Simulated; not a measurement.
# Cu3Ni: the equilibrium cell, part 2 of 2

Aim: relax the cell and atoms of Cu3Ni.

DFT PBEsol, scalar-relativistic, plane waves, PAW. The steps go on from the part before.

### 3 Relaxing cell and atoms

Contents of input.yaml:

```yaml
crystal:
  lattice:
    - [1.3161551, -2.06036076, 0.0]
    - [1.3161551, 2.06036076, 0.0]
    - [0.0, 0.0, 8.24586025]
  atoms:
    - { symbol: Cu, position: [0.5, 0.5, 0.75330878] }
    - { symbol: Cu, position: [0.0, 0.0, 0.5] }
    - { symbol: Cu, position: [0.5, 0.5, 0.24669122] }
    - { symbol: Ni, position: [0.0, 0.0, 0.0], spin: -0.28 }
basis:
  ecutwfc: 420
kpoints:
  mp_grid: { grid: [18, 18, 6] }
hamiltonian:
  xc: pbesol
scf:
  occupations: { method: gaussian, width: 0.1 }
output:
  forces: true
  stress: true
  eigenvalues: true
  populations: true
  write_density: true
  write_potential: true
  elf: true
  volumetric_format: npy
magnetization:
  spin_polarized: true
relax:
  adjacent_minimum: "off"
  f_tol: 0.005
  max_steps: 80
  cell: { stress_tol: 0.05 }
```

The run is started by

```console
> dft run input.yaml --threads 1 --pin off --max-ram 2560MiB --backend cpu --events-out ev --progress --plain --runs-dir out
```

Log:

```text
Warning: RAYON_NUM_THREADS=1 ignored (pool sized by the plan → 1); use --threads N
Engine: dft, aarch64-unknown-linux-gnu
Pseudopotentials: kind: paw
Pseudopotential: Cu, paw, valence charge 19, recommended cutoff 420 eV (normal), Cu.paw
Pseudopotential: Ni, paw, valence charge 18, recommended cutoff 420 eV (normal), Ni.paw
Functional definition: PBEsol
  exchange = pbesol_x
  correlation = pbesol_c
Crystal: 4 atoms, lattice volume = 44.721 Å³
Basis set: ecut = 420 eV, 881 PW (Γ), exchange–correlation on 36×36×120 points (8 copies of the dense FFT grid, shifted against one another)
Bands: 46, of which v1, the nominal top of the filled ones, is band 38 counted from 1 (37 counted from 0)
Symmetry: 8 space group operations
Space group: Cmmm (ITA 65), of the structure as read, at distance tolerance 3.5e-5 Å
Magnetic group: BNS 65.481 (UNI 579), of the structure as read, at distance tolerance 3.5e-5 Å
k-points: 364 of 1944
Non-local potential: Cu, projectors of the file, l = 0: 3, l = 1: 2, l = 2: 3, l = 3: 1
Non-local potential: Ni, projectors of the file, l = 0: 3, l = 1: 2, l = 2: 3, l = 3: 1
PAW form: soft (Blöchl's): semilocal exchange-correlation on the pseudo side does not see the compensation charge
PAW frozen core: Cu, regenerated for the run's functional, and the local potential with it (the file was generated under x = pbe(κ = 0.804, μ = 0.2195149727645171), c = pbe(β = 0.06672455060314922))
PAW frozen core: Ni, regenerated for the run's functional, and the local potential with it (the file was generated under x = pbe(κ = 0.804, μ = 0.2195149727645171), c = pbe(β = 0.06672455060314922))
PAW one-centre angular grid: Cu, 590 points (default); XC on 64 Gauss nodes
PAW one-centre angular grid: Ni, 590 points (default); XC on 64 Gauss nodes
Initial density: superposition of atomic densities (chi_scale 0.1, normalization cell)
Starting moments: Σ|m| = 0.28 μB on 1 of 4 sites
Initial wavefunctions: pseudopotential atomic-orbital guess
Functional: x = pbesol(κ = 0.804, μ = 0.12345679012345678), c = pbesol(β = 0.046)
SCF iter   1: F=—  HF=-25573.208777 eV  |F-HF|=—  |Δ(HF+E_count)|=         —  Δρ=1.65e-1 (↑1.65e-1 ↓1.64e-1)  dr2=4.25e1  dr2_m=9.68e-3  M=-0.165 μB ∫|m|=0.210 μB  β_m=0.30  ethr=3.10e-3  ⟨swp⟩=5.3  Hψ=105573  notcnv=0  defer=585
Mixer restart at iter 1: flushing history
preconditioner: auto → Kerker (q_TF=auto, 2.974 Å⁻¹)  [metal: Δε(μ)=0.002 eV  Ē_g=9.674 eV  σ=0.100 eV  W_gap=0.01  n_scr=18 (ndim 8)  ℏωp=36.4 eV  f_vac=0.000  D(μ)=3.04/eV (n_scr^D=38)]
spin=Collinear: Kerker preconditioning applied to the charge; magnetization (m = ρ↑ − ρ↓) channel mixes plain (no charge-response kernel on spin).
SCF iter   2: F=—  HF=-25571.766133 eV  |F-HF|=—  |Δ(HF+E_count)|=    1.44e0  Δρ=2.45e-2 (↑2.45e-2 ↓2.36e-2)  dr2=2.46e0  dr2_m=3.41e-3  M=-0.193 μB ∫|m|=0.234 μB  β_m=0.31  ethr=3.10e-3  ⟨swp⟩=3.0  Hψ=74967  notcnv=0  defer=1850
SCF iter   3: F=—  HF=-25571.232444 eV  |F-HF|=—  |Δ(HF+E_count)|=   5.34e-1  Δρ=3.96e-2 (↑3.96e-2 ↓3.59e-2)  dr2=5.90e0  dr2_m=6.99e-3  M=-0.146 μB ∫|m|=0.196 μB  β_m=0.40  ethr=3.10e-3  ⟨swp⟩=2.4  Hψ=53712  notcnv=0  defer=1914
SCF iter   4: F=—  HF=-25571.225859 eV  |F-HF|=—  |Δ(HF+E_count)|=   6.59e-3  Δρ=1.40e-2 (↑1.40e-2 ↓1.36e-2)  dr2=1.60e0  dr2_m=4.31e-3  M=-0.125 μB ∫|m|=0.165 μB  β_m=0.41  ethr=3.10e-3  ⟨swp⟩=2.4  Hψ=44343  notcnv=0  defer=1933
SCF iter   5: F=—  HF=-25571.133987 eV  |F-HF|=—  |Δ(HF+E_count)|=   9.19e-2  Δρ=1.47e-2 (↑1.47e-2 ↓1.13e-2)  dr2=1.26e0  dr2_m=3.19e-3  M=-0.109 μB ∫|m|=0.146 μB  β_m=0.43  ethr=2.13e-3  ⟨swp⟩=2.0  Hψ=42419  notcnv=0  defer=1964
SCF iter   6: F=—  HF=-25571.129983 eV  |F-HF|=—  |Δ(HF+E_count)|=   4.00e-3  Δρ=9.86e-3 (↑9.86e-3 ↓9.52e-3)  dr2=2.16e-1  dr2_m=3.75e-4  M=-0.111 μB ∫|m|=0.140 μB  β_m=0.38  ethr=1.67e-3  ⟨swp⟩=2.1  Hψ=38482  notcnv=0  defer=1961
SCF iter   7: F=—  HF=-25571.101661 eV  |F-HF|=—  |Δ(HF+E_count)|=         —  Δρ=6.80e-3 (↑4.21e-3 ↓6.80e-3)  dr2=4.56e-2  dr2_m=9.19e-4  M=-0.095 μB ∫|m|=0.118 μB  β_m=0.38  ethr=2.88e-4  ⟨swp⟩=2.0  Hψ=54346  notcnv=0  defer=1926
Mixer restart at iter 7: flushing history
SCF iter   8: F=—  HF=-25571.105128 eV  |F-HF|=—  |Δ(HF+E_count)|=   3.47e-3  Δρ=3.78e-3 (↑2.06e-3 ↓3.78e-3)  dr2=1.67e-2  dr2_m=6.22e-4  M=-0.092 μB ∫|m|=0.114 μB  β_m=0.57  ethr=6.08e-5  ⟨swp⟩=1.9  Hψ=36913  notcnv=0  defer=1924
SCF iter   9: F=—  HF=-25571.108999 eV  |F-HF|=—  |Δ(HF+E_count)|=   3.87e-3  Δρ=4.99e-3 (↑4.22e-3 ↓4.99e-3)  dr2=2.94e-2  dr2_m=1.71e-4  M=-0.088 μB ∫|m|=0.109 μB  β_m=0.46  ethr=2.23e-5  ⟨swp⟩=2.0  Hψ=51447  notcnv=0  defer=1924
SCF iter  10: F=—  HF=-25571.105815 eV  |F-HF|=—  |Δ(HF+E_count)|=   3.18e-3  Δρ=1.15e-3 (↑1.15e-3 ↓1.06e-3)  dr2=1.69e-3  dr2_m=4.86e-5  M=-0.085 μB ∫|m|=0.104 μB  β_m=0.61  ethr=2.23e-5  ⟨swp⟩=2.0  Hψ=50781  notcnv=0  defer=1924
SCF iter  11: F=—  HF=-25571.105954 eV  |F-HF|=—  |Δ(HF+E_count)|=   1.40e-4  Δρ=1.90e-3 (↑1.90e-3 ↓9.89e-4)  dr2=3.46e-3  dr2_m=9.70e-5  M=-0.080 μB ∫|m|=0.098 μB  β_m=0.52  ethr=2.26e-6  ⟨swp⟩=2.0  Hψ=49480  notcnv=0  defer=1921
SCF iter  12: F=—  HF=-25571.105684 eV  |F-HF|=—  |Δ(HF+E_count)|=   2.71e-4  Δρ=1.03e-3 (↑1.03e-3 ↓6.08e-4)  dr2=5.07e-4  dr2_m=2.30e-4  M=-0.075 μB ∫|m|=0.093 μB  β_m=0.35  ethr=2.26e-6  ⟨swp⟩=2.0  Hψ=42663  notcnv=0  defer=1913
SCF iter  13: F=-25571.103784 eV  HF=-25571.105714 eV  |F-HF|=1.93e-3  |Δ(HF+E_count)|=   2.99e-5  Δρ=1.67e-3 (↑1.67e-3 ↓1.16e-3)  dr2=2.53e-3  dr2_m=3.26e-5  M=-0.070 μB ∫|m|=0.085 μB  β_m=0.76  ethr=6.76e-7  ⟨swp⟩=2.0  Hψ=52947  notcnv=0  defer=1903
SCF iter  14: F=-25571.105543 eV  HF=-25571.105683 eV  |F-HF|=1.40e-4  |Δ(HF+E_count)|=   3.07e-5  Δρ=4.29e-4 (↑3.87e-4 ↓4.29e-4)  dr2=1.02e-4  dr2_m=3.87e-5  M=-0.062 μB ∫|m|=0.076 μB  β_m=0.88  ethr=6.76e-7  ⟨swp⟩=2.0  Hψ=51691  notcnv=0  defer=1899
SCF iter  15: F=-25571.105658 eV  HF=-25571.105666 eV  |F-HF|=8.00e-6  |Δ(HF+E_count)|=   1.73e-5  Δρ=3.46e-4 (↑2.72e-4 ↓3.46e-4)  dr2=5.04e-6  dr2_m=3.88e-5  M=-0.058 μB ∫|m|=0.071 μB  β_m=0.28  ethr=1.36e-7  ⟨swp⟩=2.0  Hψ=45525  notcnv=0  defer=1899
SCF iter  16: F=-25571.105613 eV  HF=-25571.105675 eV  |F-HF|=6.24e-5  |Δ(HF+E_count)|=   9.39e-6  Δρ=2.51e-4 (↑1.16e-4 ↓2.51e-4)  dr2=6.03e-5  dr2_m=2.74e-6  M=-0.046 μB ∫|m|=0.056 μB  β_m=0.94  ethr=6.72e-9  ⟨swp⟩=2.2  Hψ=59057  notcnv=0  defer=1899
SCF iter  17: F=-25571.105665 eV  HF=-25571.105670 eV  |F-HF|=5.10e-6  |Δ(HF+E_count)|=   5.30e-6  Δρ=1.53e-4 (↑1.53e-4 ↓1.19e-4)  dr2=4.03e-6  dr2_m=6.82e-6  M=-0.042 μB ∫|m|=0.051 μB  β_m=0.60  ethr=6.72e-9  ⟨swp⟩=2.0  Hψ=58734  notcnv=0  defer=1899
SCF iter  18: F=-25571.105662 eV  HF=-25571.105672 eV  |F-HF|=9.39e-6  |Δ(HF+E_count)|=   1.71e-6  Δρ=1.45e-4 (↑4.07e-5 ↓1.45e-4)  dr2=8.99e-6  dr2_m=1.91e-6  M=-0.034 μB ∫|m|=0.041 μB  β_m=0.68  ethr=5.37e-9  ⟨swp⟩=2.0  Hψ=55447  notcnv=0  defer=1899
SCF iter  19: F=-25571.105667 eV  HF=-25571.105671 eV  |F-HF|=4.74e-6  |Δ(HF+E_count)|=   5.81e-8  Δρ=6.80e-5 (↑4.35e-5 ↓6.80e-5)  dr2=4.37e-6  dr2_m=6.07e-7  M=-0.026 μB ∫|m|=0.032 μB  β_m=0.25  ethr=5.37e-9  ⟨swp⟩=2.0  Hψ=55605  notcnv=0  defer=1899
SCF iter  20: F=-25571.105671 eV  HF=-25571.105671 eV  |F-HF|=1.96e-7  |Δ(HF+E_count)|=   1.36e-7  Δρ=2.74e-5 (↑2.74e-5 ↓2.33e-5)  dr2=4.12e-7  dr2_m=1.07e-7  M=-0.021 μB ∫|m|=0.025 μB  β_m=0.81  ethr=5.37e-9  ⟨swp⟩=2.0  Hψ=53551  notcnv=0  defer=1899
SCF iter  21: F=-25571.105671 eV  HF=-25571.105671 eV  |F-HF|=4.91e-7  |Δ(HF+E_count)|=   1.68e-7  Δρ=1.99e-5 (↑8.27e-6 ↓1.99e-5)  dr2=4.41e-7  dr2_m=2.59e-8  M=-0.016 μB ∫|m|=0.019 μB  β_m=0.75  ethr=5.50e-10  ⟨swp⟩=2.2  Hψ=58941  notcnv=0  defer=1899
SCF iter  22: F=-25571.105671 eV  HF=-25571.105671 eV  |F-HF|=1.16e-7  |Δ(HF+E_count)|=   1.19e-8  Δρ=1.42e-5 (↑1.42e-5 ↓4.40e-6)  dr2=1.24e-7  dr2_m=1.24e-8  M=-0.014 μB ∫|m|=0.016 μB  β_m=0.79  ethr=5.50e-10  ⟨swp⟩=2.0  Hψ=57778  notcnv=0  defer=1899
SCF iter  23: F=-25571.105671 eV  HF=-25571.105671 eV  |F-HF|=2.45e-8  |Δ(HF+E_count)|=   2.94e-9  Δρ=1.07e-5 (↑1.07e-5 ↓8.22e-6)  dr2=1.73e-8  dr2_m=3.29e-8  M=-0.013 μB ∫|m|=0.016 μB  β_m=0.66  ethr=1.65e-10  ⟨swp⟩=1.5  Hψ=38232  notcnv=0  defer=1899
SCF iter  24: F=-25571.105672 eV  HF=-25571.105672 eV  |F-HF|=3.08e-9  |Δ(HF+E_count)|=   2.48e-8  Δρ=7.84e-6 (↑5.33e-6 ↓7.84e-6)  dr2=3.31e-9  dr2_m=1.75e-8  M=-0.011 μB ∫|m|=0.013 μB  β_m=0.83  ethr=2.30e-11  ⟨swp⟩=3.0  Hψ=68604  notcnv=0  defer=1899
SCF iter  25: F=-25571.105672 eV  HF=-25571.105672 eV  |F-HF|=4.82e-9  |Δ(HF+E_count)|=   2.29e-8  Δρ=5.62e-6 (↑3.66e-6 ↓5.62e-6)  dr2=4.50e-9  dr2_m=8.37e-9  M=-0.009 μB ∫|m|=0.010 μB  β_m=0.49  ethr=4.41e-12  ⟨swp⟩=3.1  Hψ=84123  notcnv=0  defer=1899
SCF iter  26: F=-25571.105672 eV  HF=-25571.105672 eV  |F-HF|=2.24e-9  |Δ(HF+E_count)|=   1.45e-8  Δρ=4.77e-6 (↑4.77e-6 ↓3.39e-6)  dr2=2.73e-9  dr2_m=6.32e-9  M=-0.006 μB ∫|m|=0.007 μB  β_m=0.16  ethr=4.41e-12  ⟨swp⟩=3.1  Hψ=84088  notcnv=0  defer=1899
SCF iter  27: F=-25571.105672 eV  HF=-25571.105672 eV  |F-HF|=7.09e-10  |Δ(HF+E_count)|=   4.97e-9  Δρ=2.57e-6 (↑2.57e-6 ↓1.06e-6)  dr2=2.62e-9  dr2_m=7.32e-10  M=-0.005 μB ∫|m|=0.006 μB  β_m=0.74  ethr=3.64e-12  ⟨swp⟩=3.0  Hψ=83918  notcnv=0  defer=1899
SCF iter  28: F=-25571.105672 eV  HF=-25571.105672 eV  |F-HF|=3.77e-8  |Δ(HF+E_count)|=   1.09e-8  Δρ=4.78e-6 (↑4.60e-6 ↓4.78e-6)  dr2=4.13e-8  dr2_m=7.25e-12  M=0.001 μB ∫|m|=0.001 μB  ethr=3.49e-12  ⟨swp⟩=11.9  Hψ=273187  notcnv=0
at 3 of the mixer's solves, the last at iteration 15, it left a direction of its history that read negative out of its fit and stepped the other way along it
SCF 1 converged in 28 iterations: F = -25571.105672 eV  dr2 = 4.13e-8
relax step   1: F+E_penalty+E_count = -25571.10567153 eV  Δ(F+E_penalty+E_count) = +0.000e0 eV  max|allowed force component| = 1.837e-2 eV/Å  Δτ_max = 0.0000 Å  P = -1.486 GPa  Ω = 44.721 Å³  (28 SCF iters, dr2 threshold 1.00e-7 eV, accepted)
[... 21 lines left out ...]
relax step   2: F+E_penalty+E_count = -25571.10720680 eV  Δ(F+E_penalty+E_count) = -1.535e-3 eV  max|allowed force component| = 1.159e-2 eV/Å  Δτ_max = 0.0011 Å  P = -0.750 GPa  Ω = 44.531 Å³  energy of the carried Pulay correction = +1.268e-4 eV  (12 SCF iters, dr2 threshold 4.00e-7 eV, accepted)
[... 16 lines left out ...]
relax step   3: F+E_penalty+E_count = -25571.10785350 eV  Δ(F+E_penalty+E_count) = -6.467e-4 eV  max|allowed force component| = 4.143e-4 eV/Å  Δτ_max = 0.0015 Å  P = +0.031 GPa  Ω = 44.333 Å³  energy of the carried Pulay correction = +2.592e-4 eV  (11 SCF iters, dr2 threshold 4.00e-7 eV, accepted)
[... 12 lines left out ...]
relax step   4: F+E_penalty+E_count = -25571.10786418 eV  Δ(F+E_penalty+E_count) = -1.068e-5 eV  max|allowed force component| = 3.303e-4 eV/Å  Δτ_max = 0.0001 Å  P = +0.020 GPa  Ω = 44.334 Å³  energy of the carried Pulay correction = +2.581e-4 eV  (7 SCF iters, dr2 threshold 3.28e-8 eV, accepted)
[... 14 lines left out ...]
relax step   5: F+E_penalty+E_count = -25571.10788366 eV  Δ(F+E_penalty+E_count) = -1.948e-5 eV  max|allowed force component| = 1.150e-3 eV/Å  Δτ_max = 0.0000 Å  P = +0.001 GPa  Ω = 44.336 Å³  energy of the carried Pulay correction = +2.570e-4 eV  (8 SCF iters, dr2 threshold 1.87e-8 eV, accepted)
[... 22 lines left out ...]
relax step   6: F+E_penalty+E_count = -25571.10761482 eV  Δ(F+E_penalty+E_count) = +2.688e-4 eV  max|allowed force component| = 1.138e-3 eV/Å  Δτ_max = 0.0000 Å  P = +0.007 GPa  Ω = 44.336 Å³  stress off target by 1.57e-2 GPa  SCF on the basis re-selected at this cell (its energy is not comparable with the rows above)  (18 SCF iters)
basis re-selected at this cell: Δ(F+E_penalty+E_count) = +2.688e-4 eV, ΔP = +0.006 GPa vs the last step (what re-selecting the basis moved, of the pressure what is left beyond the Pulay correction that the steps carried, after the strain that the cell walked since its last selection, with what the two solves' SCF thresholds leave and, on support functions, any second-order correction that the steps lacked; it is no measure of the basis error at this ecutwfc). This SCF's stress stands 1.57e-2 GPa from its target on what of the cell is left free (relax.cell.stress_tol is 5.00e-2 GPa) and its largest allowed force component is 1.14e-3 eV/Å (relax.f_tol is 5.00e-3 eV/Å): within both
SCF converged after 18 iterations
Magnetization: 0.0000 μB (37.5000 up, 37.5000 down)
Absolute magnetization: 0.0000 μB (∫|ρ↑−ρ↓|, with the PAW one-centre terms)
Spin contamination: 0.0000 ħ² per cell (⟨S²⟩ above its minimum at these occupations)
Per-site moments (μB) at R_I (Å): [(-3.0036145197736707e-7, 0.9977282463036434), (-1.3197612615688066e-7, 1.0049652798939233), (-3.0036145197452474e-7, 0.9977282463036424), (4.124569328429722e-5, 0.9977282463036424)]
Free energy (F): -25571.107615 eV
Harris-Foulkes:  -25571.107615 eV  (|F-HF|=3.64e-11)
Internal energy: -25571.095957 eV  (E = F + TS)
E sigma→0 (E₀):  -25571.101786 eV
Entropy (-TS):   -0.011658 eV (-2.915 meV/atom)
Fermi energy:    17.748150 eV
--- Per-component energies (eV) ---
  E_band       = -1303.992342
  E_kinetic    = 1185.895991
  E_local      = -15281.051633  (includes V_loc(G=0)·N_el)
  E_nonlocal   = 1811.221064
  E_hartree    = 6653.935893
  E_xc         = -352.897078
  E_vxc        = -457.285666  (∫ρ·V_xc dr)
  E_paw        = -6473.373983  (= ΣΔE_a)
  E_vpaw       = -1870.645483  (= ΣTr[D̂ρ^β])
  E_aug_tail   = 0.001422  (compensation charges beyond the density's cutoff)
  E_ewald      = -13115.643529
  E_core_change = 0.815895  (= ΣΔE_core)
  E_smearing   = -0.011658  (= −TS)
  E_closure    = 0.000000  (closes the sum)
  Σ components = -25571.107615   (vs F -25571.107615, Δ=0.00e0)
--- Forces (eV/Å), atoms counted from 1 ---
  atom   1  Cu     0.00000000     0.00000000     0.00113806
  atom   2  Cu    -0.00000000     0.00000000     0.00000000
  atom   3  Cu     0.00000000     0.00000000    -0.00113806
  atom   4  Ni    -0.00000000     0.00000000     0.00000000
  max |Σ_I F_I| component: 1.97e-30 eV/Å
--- Stress (GPa, compression-positive) ---
        0.013464       0.000000       0.000000
        0.000000      -0.007121       0.000000
        0.000000       0.000000       0.015693
  P = ⅓ Tr σ = 0.0073 GPa (0.073 kbar)
--- Band table (eV; the first three rows and the last of 728) ---
  k-point 0 ↑: bands = ["-94.5740", "-94.5102", "-94.5096", "-84.7728", "-52.1137", "-52.0576", "-52.0316", "-52.0246", "-52.0055", "-51.9981", "-51.9952", "-51.9452", "-51.9452", "-45.3160", "-45.2465", "-45.2048", "8.1401", "10.2267", "10.5087", "12.6103", "14.2324", "14.3195", "14.4012", "14.4801", "14.6191", "14.9353", "15.0897", "15.2612", "15.2618", "15.5940", "15.6992", "15.7476", "15.7714", "15.8448", "15.8837", "15.9804", "16.6867", "16.7790", "17.4233", "17.4491", "22.2711", "30.8432", "31.0563", "37.8291", "38.5444", "40.2925"]
[... 3 lines left out ...]
--- Relaxed structure (5 steps of the walk, 5 accepted, 1 SCFs on fresh bases) ---
  F+E_penalty+E_count = -25571.10761482 eV   max|allowed force component| = 1.138e-3 eV/Å   (the final SCF, on the basis selected at the relaxed cell)
  cell:  # Å, volume = 44.3360 Å³
    - [1.3163485001036987, -2.050044942122819, 0.0]
    - [1.3163485001036987, 2.050044942122819, 0.0]
    - [0.0, 0.0, 8.214703168029775]
  atoms:
    - { symbol: Cu, position: [0.49999999999999994, 0.49999999999999994, 0.7529838992844994] }
    - { symbol: Cu, position: [-2.500757078175972e-37, -2.500757078175972e-37, 0.4999999999999999] }
    - { symbol: Cu, position: [0.49999999999999994, 0.49999999999999994, 0.24701610071550026] }
    - { symbol: Ni, position: [-3.929761122847957e-37, -3.929761122847957e-37, 0.0] }
--- Löwdin populations: 4 sites ---
  site symbol       q [e]    m [muB]
     0     Cu     18.7825     0.0000
     1     Cu     18.8224    -0.0000
     2     Cu     18.7825     0.0000
     3     Ni     17.8709     0.0000
  spilling = 0.009888 (of n_electrons = 75.000000)
```

Run time: 14 min. Hardware: 1 thread of Arm Neoverse V2, shared host; peak memory 1.2 GiB.

Step by step:

```csv
step,E - E(step 1) (eV/cell),largest force component (eV/Å),pressure (GPa),volume (Å³)
1,0.0000,0.0184,-1.49,44.72
2,-0.0015,0.0116,-0.75,44.53
3,-0.0022,0.0004,0.03,44.33
4,-0.0022,0.0003,0.02,44.33
5,-0.0022,0.0011,0.00,44.34
6,-0.0019,0.0011,0.01,44.34
```

Step 1 is the start. Step 6 repeats the geometry before it on a plane-wave basis chosen anew for that cell, so its energy need not be comparable with the rows above.

Lengths and angles in the start's conventional setting:

|  | before | after | change |
| --- | --- | --- | --- |
| a (Å) | 2.632 | 2.633 | 0.0 % |
| b (Å) | 4.121 | 4.100 | -0.5 % |
| c (Å) | 8.246 | 8.215 | -0.4 % |
| volume (Å³/atom) | 11.18 | 11.08 | -0.9 % |
| shortest distance (Å) | 2.423 | 2.419 | -0.2 % |
| space group (0.01 Å) | Cmmm | Cmmm | same |

Forces and stress were held to the start's 8 operations: a distortion of lower symmetry was not tested.

By site:

```csv
atom,Löwdin electrons
Cu1,18.78
Cu2,18.82
Cu3,18.78
Ni4,17.87
```

The Löwdin counts miss 0.74 of the 75 electrons, which the atomic orbitals do not span, so they are no charges.

The maps below are laid out on this run's own conventional cell (a, b, c = 2.633, 4.100, 8.215 Å).

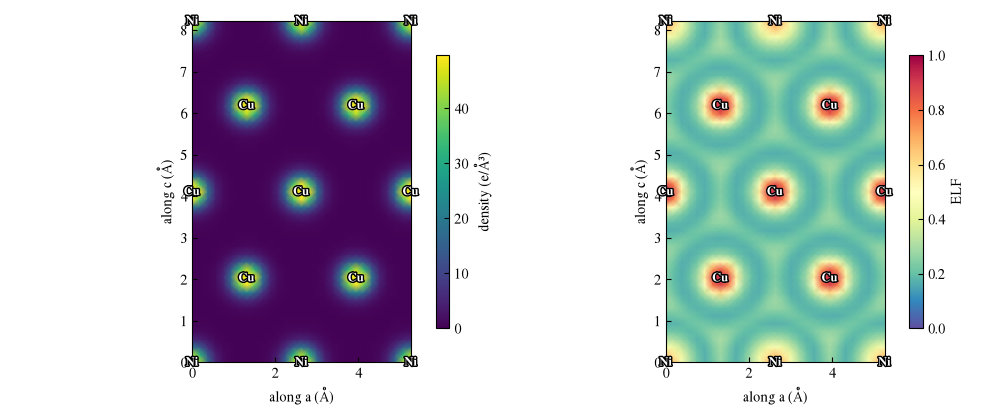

Density (left) and ELF (right) in a lattice plane of the grid's cell (edges 2.63 and 8.21 Å, at 0.000 of the third edge), which holds Cu and Ni. Only atoms in the plane are labelled; the density scale stops at 49.66 e/Å³. Both are smooth fields of the valence electrons: close to the nuclei they are not physical.

### 4 Outcome

This closing draws on all 2 parts. Changes of volume or cell count from the first structure of part 1.

| quantity | value |
| --- | --- |
| relaxed cell (conventional) | a = 2.633 Å, b = 4.100 Å, c = 8.215 Å, α = 90.00°, β = 90.00°, γ = 90.00° |
| space group (0.01 Å) | Cmmm (No. 65) |
| volume | 11.08 Å³/atom |
| formation energy (elements from runs with the same settings, not shown) | +0.05 eV/atom |
| energy, smearing taken to zero | -6392.7754 eV/atom |
| gap on the mesh | none (metal) |
| remaining pressure | 0.01 GPa |

**Reading.** Relaxation lowered the volume by 0.9 %. The mesh shows no gap.
